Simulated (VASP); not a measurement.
Efg calculation of Hf₇CrO₁₆ (charge −1) (part 1 of 4)

- system: Hf₇CrO₁₆ (defect cell, 24 atoms in the cell, total charge −1)
- method: Kohn-Sham DFT of a periodic cell, LDA, VASP PAW LDA potentials, recommended, spin-polarised (VASP 6.6.1)

The structure derives from a Materials Project entry.

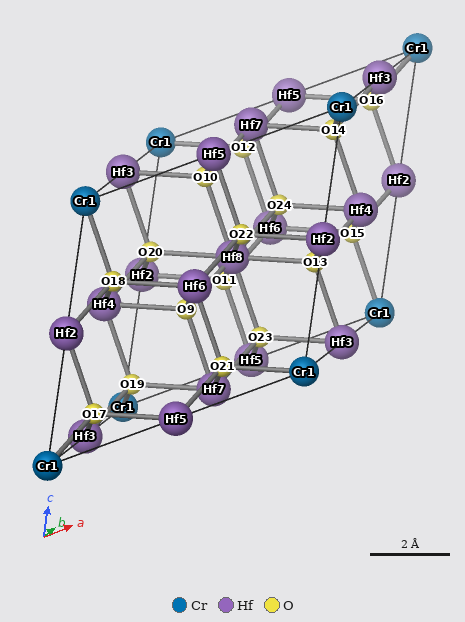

Fig. 1: The structure as given in the input (ball-and-stick view of the cell of the calculation, seen slightly off an axis; atoms are numbered from 1 in the order of the input). An atom can appear more than once, as a periodic image.

INCAR
```
SYSTEM = Hf7CrO16
  PREC = Accurate
  ENCUT = 520
  EDIFF = 1E-8
  ISMEAR = -5
  SIGMA = 0.1
  LREAL = Auto
  LASPH = .TRUE.
  NELM = 150
  ALGO = Fast
  ISIF = 2
  LWAVE = .FALSE.
  LCHARG = .FALSE.
  ISPIN = 2
  MAGMOM = 3 0 0 0 0 0 0 0 0 0 0 0 0 0 0 0 0 0 0 0 0 0 0 0
  LORBIT = 11
  LMAXMIX = 4
  GGA = CA
  LEFG = .TRUE.
  NELECT = 179.0
  NBANDS = 111
```

KPOINTS
```
regular mesh
0
G
  3 3 3
  0 0 0
```

POSCAR
```
Hf7CrO16
1.0
    0.0000000000      5.0321592200      5.0321592200
    5.0321592200      0.0000000000      5.0321592200
    5.0321592200      5.0321592200      0.0000000000
Cr Hf O
1 7 16
Direct
    0.0000000000      0.0000000000      0.0000000000
    0.0000000000      0.0000000000      0.5000000000
    0.0000000000      0.5000000000      0.0000000000
    0.0000000000      0.5000000000      0.5000000000
    0.5000000000      0.0000000000      0.0000000000
    0.5000000000      0.0000000000      0.5000000000
    0.5000000000      0.5000000000      0.0000000000
    0.5000000000      0.5000000000      0.5000000000
    0.3750000000      0.3750000000      0.3750000000
    0.3750000000      0.3750000000      0.8750000000
    0.3750000000      0.8750000000      0.3750000000
    0.3750000000      0.8750000000      0.8750000000
    0.8750000000      0.3750000000      0.3750000000
    0.8750000000      0.3750000000      0.8750000000
    0.8750000000      0.8750000000      0.3750000000
    0.8750000000      0.8750000000      0.8750000000
    0.1250000000      0.1250000000      0.1250000000
    0.1250000000      0.1250000000      0.6250000000
    0.1250000000      0.6250000000      0.1250000000
    0.1250000000      0.6250000000      0.6250000000
    0.6250000000      0.1250000000      0.1250000000
    0.6250000000      0.1250000000      0.6250000000
    0.6250000000      0.6250000000      0.1250000000
    0.6250000000      0.6250000000      0.6250000000
```

Hardware: 1 thread of Intel Xeon @ 2.50GHz (Skylake/Cascade Lake), 64 GiB of memory available, shared host.

Command:
```bash
cat potpaw_LDA.64/Cr_pv/POTCAR potpaw_LDA.64/Hf_pv/POTCAR potpaw_LDA.64/O/POTCAR > POTCAR
mpirun -np 1 vasp_std > vasp.out
```

OSZICAR
```
N       E                     dE             d eps       ncg     rms          rms(c)
DAV:   1     0.134887126261E+04    0.13489E+04   -0.10056E+05  1776   0.165E+03
DAV:   2    -0.183269845744E+03   -0.15321E+04   -0.14715E+04  2104   0.441E+02
DAV:   3    -0.295155728781E+03   -0.11189E+03   -0.11048E+03  2064   0.114E+02
DAV:   4    -0.297822771919E+03   -0.26670E+01   -0.26504E+01  2096   0.181E+01
DAV:   5    -0.297911969584E+03   -0.89198E-01   -0.88848E-01  2272   0.297E+00    0.142E+02
RMM:   6    -0.262391498039E+03    0.35520E+02   -0.26103E+02  1973   0.440E+01    0.112E+02
RMM:   7    -0.282019134074E+03   -0.19628E+02   -0.65075E+01  2220   0.232E+01    0.999E+01
RMM:   8    -0.254913503757E+03    0.27106E+02   -0.18231E+01  2276   0.116E+01    0.527E+01
RMM:   9    -0.259797859328E+03   -0.48844E+01   -0.66255E+01  2437   0.195E+01    0.317E+01
RMM:  10    -0.250888835238E+03    0.89090E+01   -0.12066E+01  2067   0.782E+00    0.126E+01
RMM:  11    -0.250537591294E+03    0.35124E+00   -0.15997E+00  2005   0.322E+00    0.749E+00
RMM:  12    -0.250737425703E+03   -0.19983E+00   -0.21630E+00  2183   0.333E+00    0.107E+01
RMM:  13    -0.251043540708E+03   -0.30612E+00   -0.23343E-01  2204   0.128E+00    0.767E+00
RMM:  14    -0.250932272832E+03    0.11127E+00   -0.17559E-01  2012   0.104E+00    0.501E+00
RMM:  15    -0.250876461175E+03    0.55812E-01   -0.12325E-01  2078   0.786E-01    0.388E+00
RMM:  16    -0.250904062889E+03   -0.27602E-01   -0.46841E-02  2340   0.469E-01    0.238E+00
RMM:  17    -0.250925683156E+03   -0.21620E-01   -0.15495E-02  2490   0.256E-01    0.743E-01
RMM:  18    -0.250926883381E+03   -0.12002E-02   -0.56673E-03  2324   0.167E-01    0.275E-01
RMM:  19    -0.250926778759E+03    0.10462E-03   -0.72535E-04  2278   0.717E-02    0.129E-01
RMM:  20    -0.250926796624E+03   -0.17865E-04   -0.35619E-04  2260   0.471E-02    0.524E-02
RMM:  21    -0.250926814509E+03   -0.17886E-04   -0.78363E-05  2449   0.188E-02    0.473E-02
RMM:  22    -0.250926805982E+03    0.85272E-05   -0.25754E-05  2231   0.120E-02    0.238E-02
RMM:  23    -0.250926800655E+03    0.53268E-05   -0.10306E-05  2530   0.703E-03    0.138E-02
RMM:  24    -0.250926800213E+03    0.44218E-06   -0.26330E-06  2429   0.304E-03    0.790E-03
RMM:  25    -0.250926800021E+03    0.19237E-06   -0.27193E-06  2440   0.401E-03    0.600E-03
RMM:  26    -0.250926800231E+03   -0.21013E-06   -0.10844E-06  2520   0.222E-03    0.488E-03
RMM:  27    -0.250926800278E+03   -0.47570E-07   -0.45582E-07  1989   0.102E-03    0.329E-03
RMM:  28    -0.250926800255E+03    0.23369E-07   -0.27310E-07  2001   0.835E-04    0.148E-03
RMM:  29    -0.250926800281E+03   -0.26452E-07   -0.10124E-07  1806   0.522E-04    0.631E-04
RMM:  30    -0.250926800274E+03    0.74833E-08   -0.66010E-08  1417   0.268E-04
   1 F= -.25092680E+03 E0= -.25092680E+03  d E =0.000000E+00  mag=     3.0001
```

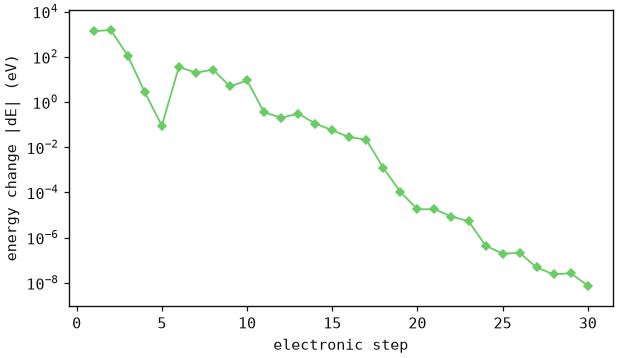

Fig. 2: Convergence of the self-consistent field: energy change |dE| against the electronic step. It takes 30 electronic steps. The density is held fixed in the first few steps, and dE rises again when its update begins.

Parts of OUTCAR
```
SYSTEM = Hf7CrO16
   PREC = Accurate
   ENCUT = 520
   EDIFF = 1E-8
   ISMEAR = -5
   LREAL = Auto
   LASPH = .TRUE.
   NELM = 150
   ISIF = 2
   ISPIN = 2
   LORBIT = 11
   GGA = CA
   NELECT = 179.0

 ion  position               nearest neighbor table
   1  0.000  0.000  0.000-  12 2.18  14 2.18  15 2.18  16 2.18  17 2.18  18 2.18  19 2.18  21 2.18

   2  0.000  0.000  0.500-  11 2.18  13 2.18  15 2.18  16 2.18  17 2.18  18 2.18  20 2.18  22 2.18
                             4 3.56   6 3.56   3 3.56   5 3.56   3 3.56   4 3.56   8 3.56   5 3.56
   3  0.000  0.500  0.000-  10 2.18  13 2.18  14 2.18  16 2.18  17 2.18  19 2.18  20 2.18  23 2.18
                             4 3.56   7 3.56   2 3.56   4 3.56   8 3.56   2 3.56   5 3.56   5 3.56
   4  0.000  0.500  0.500-   9 2.18  13 2.18  14 2.18  15 2.18  18 2.18  19 2.18  20 2.18  24 2.18
                             8 3.56   2 3.56   3 3.56   3 3.56   7 3.56   2 3.56   6 3.56   6 3.56
   5  0.500  0.000  0.000-  10 2.18  11 2.18  12 2.18  16 2.18  17 2.18  21 2.18  22 2.18  23 2.18
                             6 3.56   7 3.56   2 3.56   6 3.56   8 3.56   3 3.56   7 3.56   8 3.56
   6  0.500  0.000  0.500-   9 2.18  11 2.18  12 2.18  15 2.18  18 2.18  21 2.18  22 2.18  24 2.18
                             8 3.56   2 3.56   5 3.56   5 3.56   7 3.56   4 3.56   7 3.56   8 3.56
   7  0.500  0.500  0.000-   9 2.18  10 2.18  12 2.18  14 2.18  19 2.18  21 2.18  23 2.18  24 2.18
                             8 3.56   3 3.56   5 3.56   4 3.56   6 3.56   8 3.56   5 3.56   6 3.56
   8  0.500  0.500  0.500-   9 2.18  10 2.18  11 2.18  13 2.18  20 2.18  22 2.18  23 2.18  24 2.18
                             7 3.56   4 3.56   6 3.56   3 3.56   5 3.56   7 3.56   2 3.56   5 3.56
   9  0.375  0.375  0.375-   4 2.18   6 2.18   7 2.18   8 2.18
  10  0.375  0.375  0.875-   3 2.18   5 2.18   7 2.18   8 2.18
  11  0.375  0.875  0.375-   2 2.18   5 2.18   6 2.18   8 2.18
  12  0.375  0.875  0.875-   1 2.18   5 2.18   6 2.18   7 2.18
  13  0.875  0.375  0.375-   2 2.18   3 2.18   4 2.18   8 2.18
  14  0.875  0.375  0.875-   1 2.18   3 2.18   4 2.18   7 2.18
  15  0.875  0.875  0.375-   1 2.18   2 2.18   4 2.18   6 2.18
  16  0.875  0.875  0.875-   1 2.18   2 2.18   3 2.18   5 2.18
  17  0.125  0.125  0.125-   1 2.18   2 2.18   3 2.18   5 2.18
  18  0.125  0.125  0.625-   1 2.18   2 2.18   4 2.18   6 2.18
  19  0.125  0.625  0.125-   1 2.18   3 2.18   4 2.18   7 2.18
  20  0.125  0.625  0.625-   2 2.18   3 2.18   4 2.18   8 2.18
  21  0.625  0.125  0.125-   1 2.18   5 2.18   6 2.18   7 2.18
  22  0.625  0.125  0.625-   2 2.18   5 2.18   6 2.18   8 2.18
  23  0.625  0.625  0.125-   3 2.18   5 2.18   7 2.18   8 2.18
  24  0.625  0.625  0.625-   4 2.18   6 2.18   7 2.18   8 2.18

  LATTYP: Found a face centered cubic cell.
 ALAT       =    10.0643184400

  Lattice vectors:

 A1 = (   0.0000000000,   5.0321592200,   5.0321592200)
 A2 = (   5.0321592200,   0.0000000000,   5.0321592200)
 A3 = (   5.0321592200,   5.0321592200,   0.0000000000)

Analysis of symmetry for initial positions (statically):
=====================================================================
 Subroutine PRICEL returns:
 Original cell was already a primitive cell.

 Routine SETGRP: Setting up the symmetry group for a
 face centered cubic supercell.

 Subroutine GETGRP returns: Found 48 space group operations
 (whereof 48 operations were pure point group operations)
 out of a pool of 48 trial point group operations.

The static configuration has the point symmetry O_h .

Analysis of symmetry for dynamics (positions and initial velocities):
=====================================================================
 Subroutine PRICEL returns:
 Original cell was already a primitive cell.

 Routine SETGRP: Setting up the symmetry group for a
 face centered cubic supercell.

 Subroutine GETGRP returns: Found 48 space group operations
 (whereof 48 operations were pure point group operations)
 out of a pool of 48 trial point group operations.

The dynamic configuration has the point symmetry O_h .

Analysis of structural, dynamic, and magnetic symmetry:
=====================================================================
 Subroutine PRICEL returns:
 Original cell was already a primitive cell.

 Routine SETGRP: Setting up the symmetry group for a
 face centered cubic supercell.

 Subroutine GETGRP returns: Found 48 space group operations
 (whereof 48 operations were pure point group operations)
 out of a pool of 48 trial point group operations.

The overall configuration has the point symmetry O_h .

 Subroutine INISYM returns: Found 48 space group operations
 (whereof 48 operations are pure point group operations),
 and found     1 'primitive' translations

----------------------------------------------------------------------------------------

                                     Primitive cell

  volume of cell :     254.8550

  direct lattice vectors                    reciprocal lattice vectors
     0.000000000  5.032159220  5.032159220    -0.099360926  0.099360926  0.099360926
     5.032159220  0.000000000  5.032159220     0.099360926 -0.099360926  0.099360926
     5.032159220  5.032159220  0.000000000     0.099360926  0.099360926 -0.099360926

  length of vectors
     7.116547817  7.116547817  7.116547817     0.172098172  0.172098172  0.172098172

  position of ions in fractional coordinates (direct lattice)
     0.000000000  0.000000000  0.000000000
     0.000000000  0.000000000  0.500000000
     0.000000000  0.500000000  0.000000000
     0.000000000  0.500000000  0.500000000
     0.500000000  0.000000000  0.000000000
     0.500000000  0.000000000  0.500000000
     0.500000000  0.500000000  0.000000000
     0.500000000  0.500000000  0.500000000
     0.375000000  0.375000000  0.375000000
     0.375000000  0.375000000  0.875000000
     0.375000000  0.875000000  0.375000000
     0.375000000  0.875000000  0.875000000
     0.875000000  0.375000000  0.375000000
     0.875000000  0.375000000  0.875000000
     0.875000000  0.875000000  0.375000000
     0.875000000  0.875000000  0.875000000
     0.125000000  0.125000000  0.125000000
     0.125000000  0.125000000  0.625000000
     0.125000000  0.625000000  0.125000000
     0.125000000  0.625000000  0.625000000
     0.625000000  0.125000000  0.125000000
     0.625000000  0.125000000  0.625000000
     0.625000000  0.625000000  0.125000000
     0.625000000  0.625000000  0.625000000

  ion indices of the primitive-cell ions
   primitive index   ion index
                 1           1
                 2           2
                 3           3
                 4           4
                 5           5
                 6           6
                 7           7
                 8           8
                 9           9
                10          10
                11          11
                12          12
                13          13
                14          14
                15          15
                16          16
                17          17
                18          18
                19          19
                20          20
                21          21
                22          22
                23          23
                24          24

----------------------------------------------------------------------------------------

 KPOINTS: regular mesh

Automatic generation of k-mesh.
 Grid dimensions read from file:
 generate k-points for:    3    3    3

 Generating k-lattice:

  Cartesian coordinates                     Fractional coordinates (reciprocal lattice)
    -0.033120309  0.033120309  0.033120309     0.333333333  0.000000000  0.000000000
     0.033120309 -0.033120309  0.033120309     0.000000000  0.333333333  0.000000000
     0.033120309  0.033120309 -0.033120309     0.000000000  0.000000000  0.333333333

  Length of vectors
     0.057366057  0.057366057  0.057366057

  Shift w.r.t. Gamma in fractional coordinates (k-lattice)
     0.000000000  0.000000000  0.000000000

 TETIRR: Found      7 inequivalent tetrahedra from      162

 Subroutine IBZKPT returns following result:
 ===========================================

 Found      4 irreducible k-points:

 Following reciprocal coordinates:
            Coordinates               Weight
  0.000000  0.000000  0.000000      1.000000
  0.333333  0.000000  0.000000      8.000000
  0.333333  0.333333  0.000000      6.000000
 -0.333333  0.333333  0.000000     12.000000
```

Cost: the VASP run behind this (24 atoms in its input) needed 19 min of wall time on one MPI rank of Intel Xeon Platinum 8259CL (Skylake/Cascade Lake). The machine was shared with other jobs.
